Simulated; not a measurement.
**TiF2 (singlet): PBE, r2SCAN, PBE0, B3LYP, B2PLYP, RKS PBE0, RPA-PBE over displaced geometries, def2-SVP**

Aim: run TiF2 (singlet) with these functionals over displaced geometries, and hold them against the top wave-function level at the same points.

Program: an electronic-structure code, Gaussian basis. Level of theory: def2-SVP, all electrons in the functionals, frozen cores in the correlation of double hybrids and RPA. These are calculated values, not measurements.

To be run: PBE, r2SCAN, PBE0, B3LYP, B2PLYP, RKS PBE0, RPA-PBE, at charge 0, singlet; displaced geometry v1; displaced geometry v2 (not every functional at every point).

14 further runs of the same task are left out: 7 that didn't finish, 7 set aside as unsound or not needed.

**1. What is computed**

The geometry is a PBE0/def2-TZVP stationary point (not a proven minimum).

3 atoms, charge 0, spin multiplicity 1.

Atoms are counted from 1 here; the program's logs count them from 0.

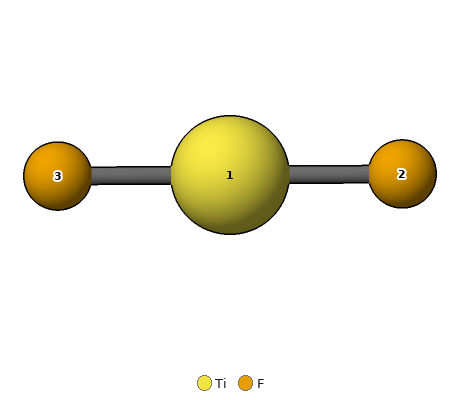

The geometry (titanium yellow, fluorine amber); atoms are numbered from 1 in the order of the file.

No dispersion term is added. B3LYP takes the VWN-RPA correlation.

The geometry shown and the zero of energy belong to the point charge 0, singlet. The yardstick, UCCSD(T), and other wave-function levels (R restricted, U unrestricted, valence and pair active spaces) come from earlier runs.

**2. PBE, charge 0, singlet**

in.yaml reads:

```yaml
crystal:
  periodic: [false, false, false]
  atoms:
    - {symbol: Ti, position_ang: [0.000000, 0.000000, 0.000000]}
    - {symbol: F, position_ang: [0.000000, 0.000000, -1.824800]}
    - {symbol: F, position_ang: [0.000000, 0.000000, 1.824800]}
basis:
  gaussian: {orbitals: def2-SVP}
magnetization: {spin_polarized: true, initial_magnetization: 0}
hamiltonian: {xc: {name: PBE}}
output: {orbitals: {seedname: orbitals}}
```

Command:

```bash
$ dft run in.yaml --threads 1 --pin off --events-out ev --progress --plain --max-ram 2393MiB
```

Output:

```text
Functional definition: PBE
  name "PBE"
  cite "Perdew, Burke & Ernzerhof, Phys. Rev. Lett. 77, 3865 (1996) doi:10.1103/PhysRevLett.77.3865"
  parent pbe
  parameter kappa = 0.804
  parameter beta = 0.06672455060314922
  exchange = pbe_x(kappa = kappa, mu = beta*pi^2/3)
  correlation = pbe_c(beta = beta)
676 factors; their error is unknown
mean field evaluation 1: about -28527.2521 eV, gradient 3.5e1 eV
mean field evaluation 2: about -28512.1651 eV, gradient 7.6e1 eV
mean field evaluation 4: about -28529.5837 eV, gradient 1.8e1 eV
mean field evaluation 8: about -28527.7488 eV, gradient 2.0e1 eV
mean field evaluation 16: about -28531.4761 eV, gradient 3.8e-1 eV
mean field evaluation 32: about -28532.3495 eV, gradient 4.5e-2 eV
mean field evaluation 64: about -28531.4522 eV, gradient 2.3e-1 eV
mean field evaluation 96: about -28532.2887 eV, gradient 1.3e-3 eV
mean field evaluation 128: about -28532.3002 eV, gradient 4.1e-1 eV
mean field evaluation 160: about -28532.3486 eV, gradient 6.2e-2 eV
mean field evaluation 192: about -28532.0476 eV, gradient 5.8e0 eV
mean field evaluation 224: about -28531.6017 eV, gradient 4.9e0 eV
mean field evaluation 256: about -28531.7401 eV, gradient 3.0e0 eV
mean field -28532.34961117 eV, -1048.5445082893 hartree, gradient 2.4e-6 eV, S^2 0.995957; 11 other end points of the search recorded, 0 dependent functions left out
reference -28532.34968293 eV, -1048.5445109264 hartree; 20, 20 occupied and 39, 39 virtual orbitals, 676 factors
Total energy: -28532.34968293 eV, -1048.5445109264 hartree
```

It took 58 s on 1 thread of Arm Neoverse V1, shared host.

From the report: ⟨S²⟩ of the determinant 0.996 (pure singlet: 0.00). The determinant is far from a pure spin state, so its energy mixes those of several spin states (harmless only where they are near-degenerate, as at dissociation).

**3. PBE, displaced geometry v1**

in.yaml reads:

```yaml
crystal:
  periodic: [false, false, false]
  atoms:
    - {symbol: Ti, position_ang: [-0.015433, -0.009008, 0.021640]}
    - {symbol: F, position_ang: [-0.016266, -0.025151, -1.814313]}
    - {symbol: F, position_ang: [0.031698, 0.034159, 1.792673]}
basis:
  gaussian: {orbitals: def2-SVP}
magnetization: {spin_polarized: true, initial_magnetization: 0}
hamiltonian: {xc: {name: PBE}}
output: {orbitals: {seedname: orbitals}}
```

Launched as before.

Output (excerpt; [...] marks lines left out):

```text
Functional definition: PBE
  name "PBE"
  cite "Perdew, Burke & Ernzerhof, Phys. Rev. Lett. 77, 3865 (1996) doi:10.1103/PhysRevLett.77.3865"
  parent pbe
[...]
676 factors; their error is unknown
[...]
mean field -28532.35250941 eV, -1048.5446147977 hartree, gradient 5.5e-6 eV, S^2 0.997103; 3 other end points of the search recorded, 0 dependent functions left out
reference -28532.35257933 eV, -1048.5446173673 hartree; 20, 20 occupied and 39, 39 virtual orbitals, 676 factors
Total energy: -28532.35257933 eV, -1048.5446173673 hartree
```

Wall time 77 s (1 thread of Arm Neoverse V1, shared host).

From the report: ⟨S²⟩ of the determinant 0.997 (pure singlet: 0.00). The determinant is far from a pure spin state, so its energy mixes those of several spin states (harmless only where they are near-degenerate, as at dissociation).

From charge 0, singlet: -2.9 meV.

**4. PBE, displaced geometry v2**

in.yaml reads:

```yaml
crystal:
  periodic: [false, false, false]
  atoms:
    - {symbol: Ti, position_ang: [0.084376, 0.005225, -0.005002]}
    - {symbol: F, position_ang: [-0.080498, 0.013599, -1.818209]}
    - {symbol: F, position_ang: [-0.003878, -0.018825, 1.823211]}
basis:
  gaussian: {orbitals: def2-SVP}
magnetization: {spin_polarized: true, initial_magnetization: 0}
hamiltonian: {xc: {name: PBE}}
output: {orbitals: {seedname: orbitals}}
```

Launched as before.

Output (excerpt; [...] marks lines left out):

```text
Functional definition: PBE
  name "PBE"
  cite "Perdew, Burke & Ernzerhof, Phys. Rev. Lett. 77, 3865 (1996) doi:10.1103/PhysRevLett.77.3865"
  parent pbe
[...]
676 factors; their error is unknown
[...]
mean field -28532.35711452 eV, -1048.5447840324 hartree, gradient 1.6e-6 eV, S^2 0.996838; 20 other end points of the search recorded, 0 dependent functions left out
reference -28532.35718618 eV, -1048.5447866658 hartree; 20, 20 occupied and 39, 39 virtual orbitals, 676 factors
Total energy: -28532.35718618 eV, -1048.5447866658 hartree
```

Run time: 2.4 min. Hardware: 1 thread of Arm Neoverse V1, shared host.

From the report: ⟨S²⟩ of the determinant 0.997 (pure singlet: 0.00). The determinant is far from a pure spin state, so its energy mixes those of several spin states (harmless only where they are near-degenerate, as at dissociation).

From charge 0, singlet: -7.5 meV.

**5. r2SCAN, charge 0, singlet**

in.yaml reads:

```yaml
crystal:
  periodic: [false, false, false]
  atoms:
    - {symbol: Ti, position_ang: [0.000000, 0.000000, 0.000000]}
    - {symbol: F, position_ang: [0.000000, 0.000000, -1.824800]}
    - {symbol: F, position_ang: [0.000000, 0.000000, 1.824800]}
basis:
  gaussian: {orbitals: def2-SVP}
magnetization: {spin_polarized: true, initial_magnetization: 0}
hamiltonian: {xc: {name: r2SCAN}}
```

Same command.

Output (excerpt; [...] marks lines left out):

```text
Functional definition: r2SCAN
  name "r2SCAN"
  cite "Furness, Kaplan, Ning, Perdew & Sun, J. Phys. Chem. Lett. 11, 8208 (2020) doi:10.1021/acs.jpclett.0c02405"
  cite "Furness, Kaplan, Ning, Perdew & Sun, J. Phys. Chem. Lett. 11, 9248 (2020) doi:10.1021/acs.jpclett.0c03077"
  parent r2scan
[...]
676 factors; their error is unknown
[...]
mean field -28540.51449100 eV, -1048.8445620888 hartree, gradient 5.7e-6 eV, S^2 0.999854; 16 other end points of the search recorded, 0 dependent functions left out
reference -28540.51453069 eV, -1048.8445635473 hartree; 20, 20 occupied and 39, 39 virtual orbitals, 676 factors
Total energy: -28540.51453069 eV, -1048.8445635473 hartree
```

Wall time 81 s (1 thread of Arm Neoverse V1, shared host).

From the report: ⟨S²⟩ of the determinant 1.000 (pure singlet: 0.00). The determinant is far from a pure spin state, so its energy mixes those of several spin states (harmless only where they are near-degenerate, as at dissociation).

**6. r2SCAN, displaced geometry v1**

in.yaml reads:

```yaml
crystal:
  periodic: [false, false, false]
  atoms:
    - {symbol: Ti, position_ang: [-0.015433, -0.009008, 0.021640]}
    - {symbol: F, position_ang: [-0.016266, -0.025151, -1.814313]}
    - {symbol: F, position_ang: [0.031698, 0.034159, 1.792673]}
basis:
  gaussian: {orbitals: def2-SVP}
magnetization: {spin_polarized: true, initial_magnetization: 0}
hamiltonian: {xc: {name: r2SCAN}}
output: {forces: true}
```

The command is unchanged.

Output (excerpt; [...] marks lines left out):

```text
Functional definition: r2SCAN
  name "r2SCAN"
  cite "Furness, Kaplan, Ning, Perdew & Sun, J. Phys. Chem. Lett. 11, 8208 (2020) doi:10.1021/acs.jpclett.0c02405"
  cite "Furness, Kaplan, Ning, Perdew & Sun, J. Phys. Chem. Lett. 11, 9248 (2020) doi:10.1021/acs.jpclett.0c03077"
  parent r2scan
[...]
676 factors; their error is unknown
[...]
mean field -28540.51615310 eV, -1048.8446231697 hartree, gradient 1.2e-10 eV, S^2 1.000063; 20 other end points of the search recorded, 0 dependent functions left out
[...]
reference -28540.51619010 eV, -1048.8446245294 hartree; 20, 20 occupied and 39, 39 virtual orbitals, 676 factors
Total energy: -28540.51619010 eV, -1048.8446245294 hartree
Atom 0 at    -0.015433    -0.009008     0.021640 Å, force    -0.044028    -0.038414    -1.430253 eV/Å
Atom 1 at    -0.016266    -0.025151    -1.814313 Å, force     0.015701     0.017538     0.960463 eV/Å
Atom 2 at     0.031698     0.034159     1.792673 Å, force     0.028327     0.020877     0.469791 eV/Å
Dipole moment:    -0.017446    -0.009731     0.077491 e Å
```

Run time: 5.8 min. Hardware: 1 thread of Arm Neoverse V1, shared host.

From the report: ⟨S²⟩ of the determinant 1.000 (pure singlet: 0.00). The determinant is far from a pure spin state, so its energy mixes those of several spin states (harmless only where they are near-degenerate, as at dissociation).

From charge 0, singlet: -1.7 meV.

**7. PBE0, charge 0, singlet**

in.yaml reads:

```yaml
crystal:
  periodic: [false, false, false]
  atoms:
    - {symbol: Ti, position_ang: [0.000000, 0.000000, 0.000000]}
    - {symbol: F, position_ang: [0.000000, 0.000000, -1.824800]}
    - {symbol: F, position_ang: [0.000000, 0.000000, 1.824800]}
basis:
  gaussian: {orbitals: def2-SVP}
magnetization: {spin_polarized: true, initial_magnetization: 0}
hamiltonian: {xc: {name: PBE0}}
output: {orbitals: {seedname: orbitals}}
```

The command is unchanged.

Output (excerpt; [...] marks lines left out):

```text
Functional definition: PBE0
  name "PBE0"
  cite "Adamo & Barone, J. Chem. Phys. 110, 6158 (1999) doi:10.1063/1.478522"
  cite "Perdew, Burke & Ernzerhof, Phys. Rev. Lett. 77, 3865 (1996) doi:10.1103/PhysRevLett.77.3865"
  parent pbe
[...]
602 factors; integrals over basis functions are off by at most 1.1e-3 eV
[...]
mean field -28532.82032631 eV, -1048.5618067516 hartree, gradient 8.7e-6 eV, S^2 1.001347; 11 other end points of the search recorded, 0 dependent functions left out
reference -28532.82038039 eV, -1048.5618087391 hartree; 20, 20 occupied and 39, 39 virtual orbitals, 602 factors
Total energy: -28532.82038039 eV, -1048.5618087391 hartree
```

Run time: 37 s. Hardware: 1 thread of Arm Neoverse V1, shared host.

From the report: ⟨S²⟩ of the determinant 1.001 (pure singlet: 0.00). The determinant is far from a pure spin state, so its energy mixes those of several spin states (harmless only where they are near-degenerate, as at dissociation).

**8. PBE0, displaced geometry v1**

in.yaml reads:

```yaml
crystal:
  periodic: [false, false, false]
  atoms:
    - {symbol: Ti, position_ang: [-0.015433, -0.009008, 0.021640]}
    - {symbol: F, position_ang: [-0.016266, -0.025151, -1.814313]}
    - {symbol: F, position_ang: [0.031698, 0.034159, 1.792673]}
basis:
  gaussian: {orbitals: def2-SVP}
magnetization: {spin_polarized: true, initial_magnetization: 0}
hamiltonian: {xc: {name: PBE0}}
output: {forces: true, orbitals: {seedname: orbitals}}
```

Same command.

Output (excerpt; [...] marks lines left out):

```text
Functional definition: PBE0
  name "PBE0"
  cite "Adamo & Barone, J. Chem. Phys. 110, 6158 (1999) doi:10.1063/1.478522"
  cite "Perdew, Burke & Ernzerhof, Phys. Rev. Lett. 77, 3865 (1996) doi:10.1103/PhysRevLett.77.3865"
  parent pbe
[...]
602 factors; integrals over basis functions are off by at most 1.1e-3 eV
[...]
mean field -28532.82201147 eV, -1048.5618686800 hartree, gradient 7.5e-11 eV, S^2 1.001349; 8 other end points of the search recorded, 0 dependent functions left out
[...]
reference -28532.82206407 eV, -1048.5618706132 hartree; 20, 20 occupied and 39, 39 virtual orbitals, 602 factors
Total energy: -28532.82206407 eV, -1048.5618706132 hartree
Atom 0 at    -0.015433    -0.009008     0.021640 Å, force    -0.033547    -0.031929    -1.401787 eV/Å
Atom 1 at    -0.016266    -0.025151    -1.814313 Å, force     0.010923     0.014689     0.960177 eV/Å
Atom 2 at     0.031698     0.034159     1.792673 Å, force     0.022624     0.017240     0.441610 eV/Å
Dipole moment:    -0.021636    -0.012218     0.078547 e Å
```

Run time: 6.3 min. Hardware: 1 thread of Arm Neoverse V1, shared host.

From the report: ⟨S²⟩ of the determinant 1.001 (pure singlet: 0.00). The determinant is far from a pure spin state, so its energy mixes those of several spin states (harmless only where they are near-degenerate, as at dissociation).

From charge 0, singlet: -1.7 meV.

**9. PBE0, displaced geometry v2**

in.yaml reads:

```yaml
crystal:
  periodic: [false, false, false]
  atoms:
    - {symbol: Ti, position_ang: [0.084376, 0.005225, -0.005002]}
    - {symbol: F, position_ang: [-0.080498, 0.013599, -1.818209]}
    - {symbol: F, position_ang: [-0.003878, -0.018825, 1.823211]}
basis:
  gaussian: {orbitals: def2-SVP}
magnetization: {spin_polarized: true, initial_magnetization: 0}
hamiltonian: {xc: {name: PBE0}}
output: {forces: true, orbitals: {seedname: orbitals}}
```

The command is unchanged.

Output (excerpt; [...] marks lines left out):

```text
Functional definition: PBE0
  name "PBE0"
  cite "Adamo & Barone, J. Chem. Phys. 110, 6158 (1999) doi:10.1063/1.478522"
  cite "Perdew, Burke & Ernzerhof, Phys. Rev. Lett. 77, 3865 (1996) doi:10.1103/PhysRevLett.77.3865"
  parent pbe
[...]
602 factors; integrals over basis functions are off by at most 9.7e-4 eV
[...]
mean field -28532.82427703 eV, -1048.5619519378 hartree, gradient 1.7e-10 eV, S^2 1.001352; 9 other end points of the search recorded, 0 dependent functions left out
[...]
reference -28532.82433113 eV, -1048.5619539260 hartree; 20, 20 occupied and 39, 39 virtual orbitals, 602 factors
Total energy: -28532.82433113 eV, -1048.5619539260 hartree
Atom 0 at     0.084376     0.005225    -0.005002 Å, force    -0.027285    -0.003603     0.189260 eV/Å
Atom 1 at    -0.080498     0.013599    -1.818209 Å, force     0.025190    -0.006245     0.764129 eV/Å
Atom 2 at    -0.003878    -0.018825     1.823211 Å, force     0.002095     0.009848    -0.953388 eV/Å
Dipole moment:     0.127244     0.007951    -0.014447 e Å
```

Run time: 1.7 min. Hardware: 1 thread of Arm Neoverse V1, shared host.

From the report: ⟨S²⟩ of the determinant 1.001 (pure singlet: 0.00). The determinant is far from a pure spin state, so its energy mixes those of several spin states (harmless only where they are near-degenerate, as at dissociation).

From charge 0, singlet: -4.0 meV.

**10. B3LYP, charge 0, singlet**

in.yaml reads:

```yaml
crystal:
  periodic: [false, false, false]
  atoms:
    - {symbol: Ti, position_ang: [0.000000, 0.000000, 0.000000]}
    - {symbol: F, position_ang: [0.000000, 0.000000, -1.824800]}
    - {symbol: F, position_ang: [0.000000, 0.000000, 1.824800]}
basis:
  gaussian: {orbitals: def2-SVP}
magnetization: {spin_polarized: true, initial_magnetization: 0}
hamiltonian: {xc: {name: B3LYP}}
```

Same command.

Output (excerpt; [...] marks lines left out):

```text
Functional definition: B3LYP
  name "B3LYP"
  cite "Stephens, Devlin, Chabalowski & Frisch, J. Phys. Chem. 98, 11623 (1994) doi:10.1021/j100096a001"
  cite "Becke, Phys. Rev. A 38, 3098 (1988) doi:10.1103/PhysRevA.38.3098"
  cite "Lee, Yang & Parr, Phys. Rev. B 37, 785 (1988) doi:10.1103/PhysRevB.37.785"
  cite "Vosko, Wilk & Nusair, Can. J. Phys. 58, 1200 (1980) doi:10.1139/p80-159"
[...]
602 factors; integrals over basis functions are off by at most 1.1e-3 eV
[...]
mean field -28543.97438788 eV, -1048.9717109539 hartree, gradient 8.6e-6 eV, S^2 1.000969; 4 other end points of the search recorded, 0 dependent functions left out
reference -28543.97464549 eV, -1048.9717204208 hartree; 20, 20 occupied and 39, 39 virtual orbitals, 602 factors
Total energy: -28543.97464549 eV, -1048.9717204208 hartree
```

It took 15 s on 1 thread of Arm Neoverse V1, shared host.

From the report: ⟨S²⟩ of the determinant 1.001 (pure singlet: 0.00). The determinant is far from a pure spin state, so its energy mixes those of several spin states (harmless only where they are near-degenerate, as at dissociation).

**11. B3LYP, displaced geometry v1**

in.yaml reads:

```yaml
crystal:
  periodic: [false, false, false]
  atoms:
    - {symbol: Ti, position_ang: [-0.015433, -0.009008, 0.021640]}
    - {symbol: F, position_ang: [-0.016266, -0.025151, -1.814313]}
    - {symbol: F, position_ang: [0.031698, 0.034159, 1.792673]}
basis:
  gaussian: {orbitals: def2-SVP}
magnetization: {spin_polarized: true, initial_magnetization: 0}
hamiltonian: {xc: {name: B3LYP}}
```

The command is unchanged.

Output (excerpt; [...] marks lines left out):

```text
Functional definition: B3LYP
  name "B3LYP"
  cite "Stephens, Devlin, Chabalowski & Frisch, J. Phys. Chem. 98, 11623 (1994) doi:10.1021/j100096a001"
  cite "Becke, Phys. Rev. A 38, 3098 (1988) doi:10.1103/PhysRevA.38.3098"
  cite "Lee, Yang & Parr, Phys. Rev. B 37, 785 (1988) doi:10.1103/PhysRevB.37.785"
  cite "Vosko, Wilk & Nusair, Can. J. Phys. 58, 1200 (1980) doi:10.1139/p80-159"
[...]
602 factors; integrals over basis functions are off by at most 1.1e-3 eV
[...]
mean field -28543.97991208 eV, -1048.9719139644 hartree, gradient 1.2e-6 eV, S^2 1.000941; 12 other end points of the search recorded, 0 dependent functions left out
reference -28543.98016684 eV, -1048.9719233267 hartree; 20, 20 occupied and 39, 39 virtual orbitals, 602 factors
Total energy: -28543.98016684 eV, -1048.9719233267 hartree
```

Run time: 56 s. Hardware: 1 thread of Arm Neoverse V1, shared host.

From the report: ⟨S²⟩ of the determinant 1.001 (pure singlet: 0.00). The determinant is far from a pure spin state, so its energy mixes those of several spin states (harmless only where they are near-degenerate, as at dissociation).

From charge 0, singlet: -5.5 meV.

**12. B3LYP, displaced geometry v2**

in.yaml reads:

```yaml
crystal:
  periodic: [false, false, false]
  atoms:
    - {symbol: Ti, position_ang: [0.084376, 0.005225, -0.005002]}
    - {symbol: F, position_ang: [-0.080498, 0.013599, -1.818209]}
    - {symbol: F, position_ang: [-0.003878, -0.018825, 1.823211]}
basis:
  gaussian: {orbitals: def2-SVP}
magnetization: {spin_polarized: true, initial_magnetization: 0}
hamiltonian: {xc: {name: B3LYP}}
```

Same command.

Output (excerpt; [...] marks lines left out):

```text
Functional definition: B3LYP
  name "B3LYP"
  cite "Stephens, Devlin, Chabalowski & Frisch, J. Phys. Chem. 98, 11623 (1994) doi:10.1021/j100096a001"
  cite "Becke, Phys. Rev. A 38, 3098 (1988) doi:10.1103/PhysRevA.38.3098"
  cite "Lee, Yang & Parr, Phys. Rev. B 37, 785 (1988) doi:10.1103/PhysRevB.37.785"
  cite "Vosko, Wilk & Nusair, Can. J. Phys. 58, 1200 (1980) doi:10.1139/p80-159"
[...]
602 factors; integrals over basis functions are off by at most 9.7e-4 eV
[...]
mean field -28543.97944447 eV, -1048.9718967801 hartree, gradient 2.6e-6 eV, S^2 1.001007; 9 other end points of the search recorded, 0 dependent functions left out
reference -28543.97970226 eV, -1048.9719062538 hartree; 20, 20 occupied and 39, 39 virtual orbitals, 602 factors
Total energy: -28543.97970226 eV, -1048.9719062538 hartree
```

Wall time 64 s (1 thread of Arm Neoverse V1, shared host).

From the report: ⟨S²⟩ of the determinant 1.001 (pure singlet: 0.00). The determinant is far from a pure spin state, so its energy mixes those of several spin states (harmless only where they are near-degenerate, as at dissociation).

From charge 0, singlet: -5.1 meV.

**13. B2PLYP, charge 0, singlet**

in.yaml reads:

```yaml
crystal:
  periodic: [false, false, false]
  atoms:
    - {symbol: Ti, position_ang: [0.000000, 0.000000, 0.000000]}
    - {symbol: F, position_ang: [0.000000, 0.000000, -1.824800]}
    - {symbol: F, position_ang: [0.000000, 0.000000, 1.824800]}
basis:
  gaussian: {orbitals: def2-SVP}
magnetization: {spin_polarized: true, initial_magnetization: 0}
hamiltonian: {xc: {name: B2PLYP}}
correlation: {electrons: outside_noble_gas}
```

Launched as before.

Output (excerpt; [...] marks lines left out):

```text
Functional definition: B2PLYP
  name "B2PLYP"
  cite "Grimme, J. Chem. Phys. 124, 034108 (2006) doi:10.1063/1.2148954"
  cite "Becke, Phys. Rev. A 38, 3098 (1988) doi:10.1103/PhysRevA.38.3098"
  cite "Lee, Yang & Parr, Phys. Rev. B 37, 785 (1988) doi:10.1103/PhysRevB.37.785"
[...]
602 factors; integrals over basis functions are off by at most 1.1e-3 eV
[...]
mean field -28528.71897886 eV, -1048.4110850129 hartree, gradient 4.4e-6 eV, S^2 1.001846; 11 other end points of the search recorded, 0 dependent functions left out
11 core orbitals not correlated: weight in the atoms' cores, before any rotation towards them, 0.974 or more for the frozen orbitals, at most 0.024 for the correlated occupied ones
reference -28528.71914048 eV, -1048.4110909524 hartree; 9, 9 occupied and 39, 39 virtual orbitals, 602 factors
second order -14.83237405 eV of doubles, -0.00000000 eV of singles
Total energy: -28532.72388148 eV, -1048.5582624694 hartree
```

It took 33 s on 1 thread of Arm Neoverse V1, shared host.

From the report: ⟨S²⟩ of the determinant 1.002 (pure singlet: 0.00). The determinant is far from a pure spin state, so its energy mixes those of several spin states (harmless only where they are near-degenerate, as at dissociation).

[end of part 1 of 2]
